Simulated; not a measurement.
TiCl$_{4}$: molecular dynamics (part 1 of 2)

The run: molecular dynamics of TiCl$_{4}$. Method and program: RKS BLYP/6-31G*.

The geometry comes from this level: PBE-D4/def2-SVP. Figures and captions count atoms from 1; the log counts them from 0 in places.

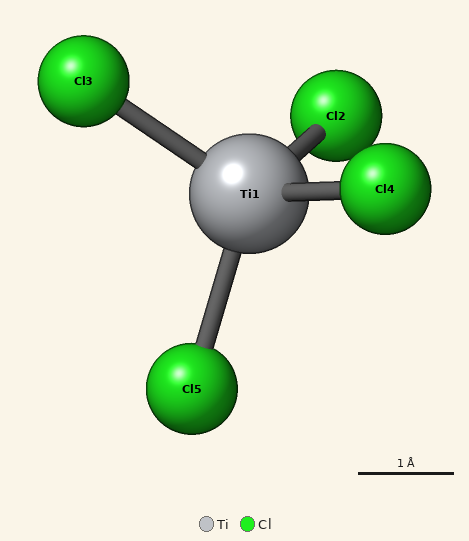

Fig. 1: The starting structure (ball-and-stick view, seen at a tilt; atoms are numbered from 1 in the order of the input). Sticks mark near contacts. Bond lengths as drawn: Cl–Ti 2.17 Å.

Key numbers

```tsv
quantity	value
outcome	finished
mean temperature over the second half	285 K
trajectory	30 steps, 15 fs
ensemble	nvt_langevin
temperature in the input	500 K
time step	0.5 fs
potential energy (last step)	−73210.4551 eV
SCF solution under orbital rotations (last step)	stable
largest force (length of the vector) (last step)	2.486 eV/Å
dipole moment (last step)	1.02 D
hardware	2 threads of Intel Xeon, 155 GiB of memory available, shared host
wall time	50 s (CPU time 95 s)
peak memory	0.4 GiB
```

Notes

So short a trajectory is not equilibrated. The logged temperature at the start can lie below the typed one, since it is counted over all degrees of freedom. The temperature stays far from the 500 K of the thermostat over the second half: the run isn't equilibrated.

Input
```yaml
crystal:
  periodic: [false, false, false]
  atoms:
    - {symbol: Ti, position_ang: [0.000004, -0.000005, 0.000001]}
    - {symbol: Cl, position_ang: [0.009840, -0.015095, 2.172689]}
    - {symbol: Cl, position_ang: [2.045195, 0.010001, -0.733474]}
    - {symbol: Cl, position_ang: [-1.031759, 1.776546, -0.707261]}
    - {symbol: Cl, position_ang: [-1.023270, -1.771458, -0.731954]}
basis:
  gaussian: {orbitals: "6-31G*"}
hamiltonian: {xc: {name: BLYP}}
md: {timestep: 0.5 fs, n_steps: 30, ensemble: nvt_langevin, temperature: 500, initial_velocities: maxwell_boltzmann, friction: 0.01, seed: 85}
scf: {omitted_lower_state_checks: [starts]}
```

Launched with:
```bash
dft run in.yaml --threads 2 --pin off --events-out ev --progress --plain --max-ram 4352MiB
```

What the program printed
```
Functional definition: BLYP
  name "BLYP"
  cite "Becke, Phys. Rev. A 38, 3098 (1988) doi:10.1103/PhysRevA.38.3098"
  cite "Lee, Yang & Parr, Phys. Rev. B 37, 785 (1988) doi:10.1103/PhysRevB.37.785"
  parameter beta = 0.0042
  parameter a = 0.04918
  parameter b = 0.132
  parameter c = 0.2533
  parameter d = 0.349
  exchange = b88_x(beta = beta)
  correlation = lyp_c(a = a, b = b, c = c, d = d)
these checks for a lower state are left out or cut short: starts
1310 factors; their error is unknown
mean field evaluation 1: about -73208.6084 eV, gradient 2.8e1 eV
mean field evaluation 2: about -73096.6901 eV, gradient 2.8e2 eV
mean field evaluation 4: about -73210.5982 eV, gradient 3.1e0 eV
mean field evaluation 8: about -73210.5777 eV, gradient 1.4e-1 eV
mean field evaluation 16: about -73210.5778 eV, gradient 4.3e-5 eV
mean field -73210.57776946 eV, -2690.4391091158 hartree, gradient 4.3e-5 eV, S^2 0.000000; 0 other end points of the search recorded, 0 dependent functions left out
the calculation of the forces begins
reference -73210.57818782 eV, -2690.4391244900 hartree; 45, 45 occupied and 67, 67 virtual orbitals, 1310 factors
md step     0: t =     0.00 fs  T =   400.0 K  F+E_penalty+E_count = -73210.57776946 eV  E_kin = 0.258520 eV  (25 SCF iters)
these checks for a lower state are left out or cut short: starts, cluster_reference, orbital_swaps, neighbouring_geometries, increment
1310 factors; their error is unknown
mean field -73210.57820904 eV, -2690.4391252702 hartree, gradient 5.9e-6 eV, S^2 0.000000; 0 other end points of the search recorded, 0 dependent functions left out
the calculation of the forces begins
reference -73210.57862743 eV, -2690.4391406454 hartree; 45, 45 occupied and 67, 67 virtual orbitals, 1310 factors
md step     1: t =     0.50 fs  T =   409.1 K  F+E_penalty+E_count = -73210.57820904 eV  E_kin = 0.264412 eV  (26 SCF iters)
[... from here on the SCF iterations and repeated set-up lines of each step are left out, up to the last step ...]
md step     2: t =     1.00 fs  T =   391.3 K  F+E_penalty+E_count = -73210.57793439 eV  E_kin = 0.252867 eV  (26 SCF iters)
md step     3: t =     1.50 fs  T =   410.4 K  F+E_penalty+E_count = -73210.57690408 eV  E_kin = 0.265249 eV  (26 SCF iters)
md step     4: t =     2.00 fs  T =   398.5 K  F+E_penalty+E_count = -73210.57535727 eV  E_kin = 0.257544 eV  (26 SCF iters)
md step     5: t =     2.50 fs  T =   384.1 K  F+E_penalty+E_count = -73210.57344747 eV  E_kin = 0.248225 eV  (26 SCF iters)
md step     6: t =     3.00 fs  T =   380.1 K  F+E_penalty+E_count = -73210.57083629 eV  E_kin = 0.245669 eV  (26 SCF iters)
md step     7: t =     3.50 fs  T =   386.9 K  F+E_penalty+E_count = -73210.56763273 eV  E_kin = 0.250051 eV  (26 SCF iters)
md step     8: t =     4.00 fs  T =   383.9 K  F+E_penalty+E_count = -73210.56394576 eV  E_kin = 0.248126 eV  (26 SCF iters)
md step     9: t =     4.50 fs  T =   376.4 K  F+E_penalty+E_count = -73210.55973490 eV  E_kin = 0.243252 eV  (26 SCF iters)
md step    10: t =     5.00 fs  T =   362.4 K  F+E_penalty+E_count = -73210.55530936 eV  E_kin = 0.234230 eV  (26 SCF iters)
md step    11: t =     5.50 fs  T =   353.4 K  F+E_penalty+E_count = -73210.55108997 eV  E_kin = 0.228387 eV  (26 SCF iters)
md step    12: t =     6.00 fs  T =   326.1 K  F+E_penalty+E_count = -73210.54721992 eV  E_kin = 0.210780 eV  (26 SCF iters)
md step    13: t =     6.50 fs  T =   345.9 K  F+E_penalty+E_count = -73210.54315719 eV  E_kin = 0.223524 eV  (26 SCF iters)
md step    14: t =     7.00 fs  T =   342.1 K  F+E_penalty+E_count = -73210.53872474 eV  E_kin = 0.221120 eV  (26 SCF iters)
md step    15: t =     7.50 fs  T =   322.7 K  F+E_penalty+E_count = -73210.53454379 eV  E_kin = 0.208551 eV  (26 SCF iters)
md step    16: t =     8.00 fs  T =   285.6 K  F+E_penalty+E_count = -73210.53068711 eV  E_kin = 0.184567 eV  (26 SCF iters)
md step    17: t =     8.50 fs  T =   238.8 K  F+E_penalty+E_count = -73210.52707768 eV  E_kin = 0.154304 eV  (26 SCF iters)
md step    18: t =     9.00 fs  T =   240.1 K  F+E_penalty+E_count = -73210.52367780 eV  E_kin = 0.155148 eV  (25 SCF iters)
md step    19: t =     9.50 fs  T =   265.5 K  F+E_penalty+E_count = -73210.51980857 eV  E_kin = 0.171620 eV  (14 SCF iters)
md step    20: t =    10.00 fs  T =   336.5 K  F+E_penalty+E_count = -73210.51526328 eV  E_kin = 0.217504 eV  (26 SCF iters)
md step    21: t =    10.50 fs  T =   276.8 K  F+E_penalty+E_count = -73210.51041487 eV  E_kin = 0.178917 eV  (25 SCF iters)
md step    22: t =    11.00 fs  T =   299.6 K  F+E_penalty+E_count = -73210.50506010 eV  E_kin = 0.193599 eV  (26 SCF iters)
md step    23: t =    11.50 fs  T =   347.7 K  F+E_penalty+E_count = -73210.49851441 eV  E_kin = 0.224746 eV  (26 SCF iters)
md step    24: t =    12.00 fs  T =   349.9 K  F+E_penalty+E_count = -73210.49136364 eV  E_kin = 0.226150 eV  (26 SCF iters)
md step    25: t =    12.50 fs  T =   337.8 K  F+E_penalty+E_count = -73210.48452463 eV  E_kin = 0.218340 eV  (26 SCF iters)
md step    26: t =    13.00 fs  T =   294.3 K  F+E_penalty+E_count = -73210.47817170 eV  E_kin = 0.190235 eV  (26 SCF iters)
md step    27: t =    13.50 fs  T =   263.2 K  F+E_penalty+E_count = -73210.47231910 eV  E_kin = 0.170133 eV  (26 SCF iters)
md step    28: t =    14.00 fs  T =   246.7 K  F+E_penalty+E_count = -73210.46640726 eV  E_kin = 0.159449 eV  (26 SCF iters)
md step    29: t =    14.50 fs  T =   237.8 K  F+E_penalty+E_count = -73210.46036053 eV  E_kin = 0.153690 eV  (26 SCF iters)
these checks for a lower state are left out or cut short: starts, cluster_reference, orbital_swaps, neighbouring_geometries, increment
1310 factors; their error is unknown
mean field -73210.45468529 eV, -2690.4345858559 hartree, gradient 1.3e-5 eV, S^2 0.000000; 0 other end points of the search recorded, 0 dependent functions left out
the calculation of the forces begins
reference -73210.45510559 eV, -2690.4346013015 hartree; 45, 45 occupied and 67, 67 virtual orbitals, 1310 factors
these checks for a lower state are left out or cut short: starts
1310 factors; their error is unknown
mean field -73210.45468529 eV, -2690.4345858559 hartree, gradient 1.3e-5 eV, S^2 0.000000; 0 other end points of the search recorded, 0 dependent functions left out
the calculation of the forces begins
reference -73210.45510559 eV, -2690.4346013015 hartree; 45, 45 occupied and 67, 67 virtual orbitals, 1310 factors
md step    30: t =    15.00 fs  T =   219.0 K  F+E_penalty+E_count = -73210.45468529 eV  E_kin = 0.141539 eV  (14 SCF iters)
```

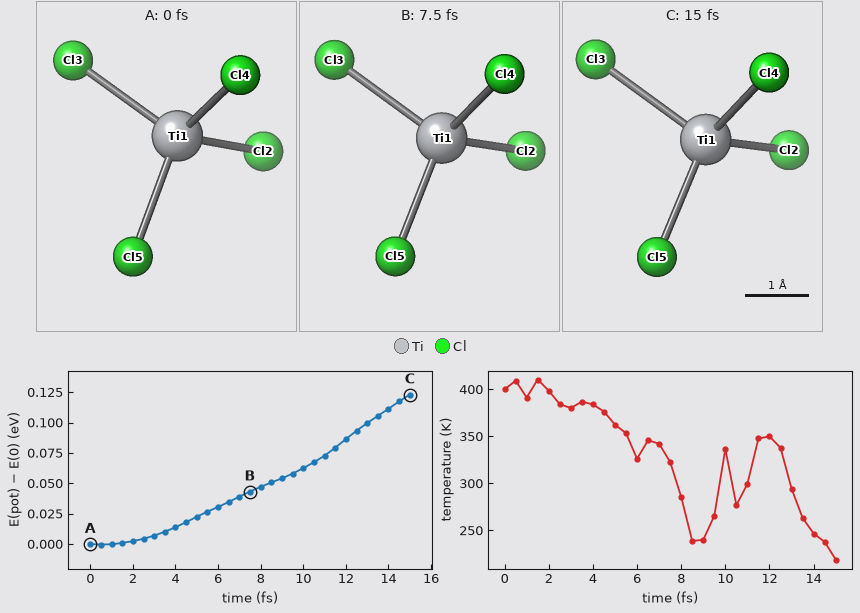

Fig. 2: Frames of the molecular dynamics (ball-and-stick, seen at a tilt) above the curves, on which the letters mark them. The trajectory kept here has 31 frames over 15 fs. The temperature starts at 400 K, ranges from 219 to 410 K and averages 285 K over the second half. The potential energy ends 0.123 eV above its first value. After an unweighted best fit of the last frame on the first, the root-mean-square displacement is 0.06 Å.

```
Total energy: -73210.45510559 eV, -2690.4346013015 hartree
Atom 0 at    -0.049181    -0.022874     0.044745 Å, force     1.204641     1.348450    -1.706036 eV/Å
Atom 1 at     0.046415     0.035119     2.166045 Å, force    -0.013658    -0.047461     1.267605 eV/Å
Atom 2 at     2.090587     0.015976    -0.774764 Å, force    -0.983147    -0.028199     0.404080 eV/Å
Atom 3 at    -1.085977     1.833491    -0.703334 Å, force     0.236390    -0.599182     0.232425 eV/Å
Atom 4 at    -0.991302    -1.803805    -0.701637 Å, force    -0.444226    -0.673608    -0.198074 eV/Å
Dipole moment:    -0.116448    -0.111750     0.137784 e Å
Checks for a lower state left out: starts
```

Trajectory as extended XYZ (Å, eV, eV/Å), 31 frames, from step=0 to step=30
```
5
Properties=species:S:1:pos:R:3:forces:R:3 step=0 time_fs=0.0 energy=-73210.57777 temperature=400.0
Ti    0.0000    0.0000    0.0000    0.0000   0.0000   0.0000
Cl    0.0098   -0.0151    2.1727    0.0022  -0.0034   0.4906
Cl    2.0452    0.0100   -0.7335    0.4619   0.0023  -0.1656
Cl   -1.0318    1.7765   -0.7073   -0.2330   0.4012  -0.1597
Cl   -1.0233   -1.7715   -0.7320   -0.2311  -0.4000  -0.1653
5
Properties=species:S:1:pos:R:3:forces:R:3 step=1 time_fs=0.5 energy=-73210.57821 temperature=409.1
Ti   -0.0020   -0.0017    0.0013    0.0719   0.0790  -0.0712
Cl    0.0116   -0.0136    2.1711   -0.0001  -0.0061   0.5345
Cl    2.0468    0.0100   -0.7350    0.3958   0.0004  -0.1421
Cl   -1.0338    1.7776   -0.7076   -0.2144   0.3617  -0.1444
Cl   -1.0221   -1.7720   -0.7299   -0.2532  -0.4351  -0.1769
5
Properties=species:S:1:pos:R:3:forces:R:3 step=2 time_fs=1.0 energy=-73210.57793 temperature=391.3
Ti   -0.0039   -0.0034    0.0028    0.1399   0.1567  -0.1440
Cl    0.0135   -0.0122    2.1697   -0.0020  -0.0085   0.5803
Cl    2.0484    0.0102   -0.7364    0.3325  -0.0015  -0.1193
Cl   -1.0359    1.7787   -0.7076   -0.1959   0.3227  -0.1289
Cl   -1.0210   -1.7724   -0.7278   -0.2745  -0.4693  -0.1881
5
Properties=species:S:1:pos:R:3:forces:R:3 step=3 time_fs=1.5 energy=-73210.57690 temperature=410.4
Ti   -0.0058   -0.0049    0.0044    0.2118   0.2295  -0.2199
Cl    0.0153   -0.0108    2.1683   -0.0037  -0.0109   0.6292
Cl    2.0501    0.0105   -0.7379    0.2670  -0.0033  -0.0954
Cl   -1.0380    1.7797   -0.7074   -0.1796   0.2877  -0.1150
Cl   -1.0199   -1.7727   -0.7257   -0.2955  -0.5029  -0.1989
5
Properties=species:S:1:pos:R:3:forces:R:3 step=4 time_fs=2.0 energy=-73210.57536 temperature=398.5
Ti   -0.0077   -0.0062    0.0060    0.2853   0.2984  -0.2971
Cl    0.0170   -0.0093    2.1669   -0.0052  -0.0133   0.6776
Cl    2.0520    0.0109   -0.7397    0.1991  -0.0050  -0.0704
Cl   -1.0401    1.7808   -0.7071   -0.1640   0.2538  -0.1015
Cl   -1.0187   -1.7730   -0.7239   -0.3152  -0.5340  -0.2086
5
Properties=species:S:1:pos:R:3:forces:R:3 step=5 time_fs=2.5 energy=-73210.57345 temperature=384.1
Ti   -0.0095   -0.0073    0.0077    0.3502   0.3647  -0.3769
Cl    0.0186   -0.0077    2.1656   -0.0062  -0.0154   0.7257
Cl    2.0539    0.0113   -0.7415    0.1344  -0.0065  -0.0460
Cl   -1.0422    1.7822   -0.7069   -0.1465   0.2171  -0.0868
Cl   -1.0175   -1.7733   -0.7223   -0.3318  -0.5599  -0.2161
5
Properties=species:S:1:pos:R:3:forces:R:3 step=6 time_fs=3.0 energy=-73210.57084 temperature=380.1
Ti   -0.0111   -0.0084    0.0094    0.4114   0.4301  -0.4580
Cl    0.0201   -0.0062    2.1642   -0.0069  -0.0174   0.7762
Cl    2.0557    0.0117   -0.7433    0.0729  -0.0080  -0.0225
Cl   -1.0443    1.7838   -0.7067   -0.1292   0.1805  -0.0721
Cl   -1.0162   -1.7738   -0.7206   -0.3482  -0.5853  -0.2235
5
Properties=species:S:1:pos:R:3:forces:R:3 step=7 time_fs=3.5 energy=-73210.56763 temperature=386.9
Ti   -0.0129   -0.0094    0.0112    0.4725   0.4945  -0.5425
Cl    0.0217   -0.0048    2.1629   -0.0076  -0.0192   0.8280
Cl    2.0575    0.0120   -0.7451    0.0104  -0.0095   0.0016
Cl   -1.0461    1.7855   -0.7065   -0.1116   0.1431  -0.0569
Cl   -1.0149   -1.7743   -0.7190   -0.3637  -0.6089  -0.2302
```
